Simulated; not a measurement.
# ZnS (Wurtzite-2H, P6_3mc): stress along the axis against strain, fitted and tested on a withheld row

The database entry behind the starting cell differs from later determinations by our own check (about 0.4 % short), so it need not match the best structure at ambient conditions.

System: ZnS (Wurtzite-2H, P6_3mc), 2 S and 2 Zn in the cell. From the study “ZnS (Wurtzite-2H, P6_3mc) under uniaxial strain along c”.

Method: DFT LDA, scalar-relativistic, plane waves, PAW; PAW set soft_1. Settings shared by all rows: cutoff 420 eV. The PAW files were made for PBE; the program adapts parts of them to the functional of the run, but their partial waves stay those of PBE, an approximation that was not tested in this session. Only the zone centre was solved, so an instability at another wavevector cannot show here.

Stress is positive in compression; energies are extrapolated to zero smearing, and E0 is that at rest; the edges not held and the atoms are relaxed in each cell.

Results; the value marked ? is withheld:

```csv
strain (%),stress along the axis (GPa)
-4,5.50
-3,?
-2,2.77
-1,1.39
0,0.00
1,-1.39
2,-2.76
3,-4.12
4,-5.46
```

Q: Fit the rows given and predict the stress along the axis at strain = -3 %.

**Law.** Hooke's law makes the stress proportional to the strain at first, and higher-order elasticity bends the line, so a cubic is fitted; stress is positive in compression. In symbols, σ = c0 + c1 x + c2 x² + c3 x³, x in %, with stress along the axis in GPa.

**Fit.** Least squares on 8 rows gives c0 = -4.7619e-4, c1 = -1.3877, c2 = 0.0013095 and c3 = 0.0011111.

```csv
strain (%),computed,fit,computed − fit
-4,5.50,5.500,0.000
-2,2.77,2.771,-0.001
-1,1.39,1.387,0.003
0,0.00,0.000,0.000
1,-1.39,-1.386,-0.004
2,-2.76,-2.762,0.002
3,-4.12,-4.122,0.002
4,-5.46,-5.459,-0.001
```

The slope at zero strain gives a Young’s modulus of −100 c1 = 139 GPa along c.

**Prediction.** At strain = -3 % the law predicts 4.144 GPa. The computed value is 4.14 GPa, within one unit of its last digit of the prediction. The row lies between fitted rows, so this is an interpolation. The miss is of the size of the rounding of the printed values.

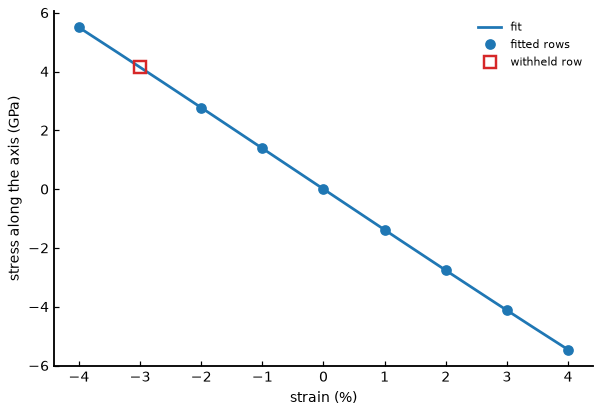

The rows, the fitted law and the withheld row.

Wall times in the study that this comes from, which may hold more runs than are used here (LDA, ZnS, 4 atoms, cutoff 420 eV), all on 4 threads of Arm Neoverse V2, shared host:

| run | k-mesh | runs | wall time |
| --- | --- | --- | --- |
| cell relaxation | 9×9×6 | 1 | 15 s |
| cell relaxation | 12×12×8 | 9 | 11 to 51 s each |
| DFPT phonons | 12×12×8 | 9 | 2.4 to 2.9 min each |

[Logs are printed without paths, hosts, clocks, repeated set-up lines and the standing remarks that a program may print on its own settings, such as how far it seeks lower states.]

[Hosts, paths, dates, database ids (printed as entryN), source tags and the programs' standing remarks are cut or masked in the printed files.]
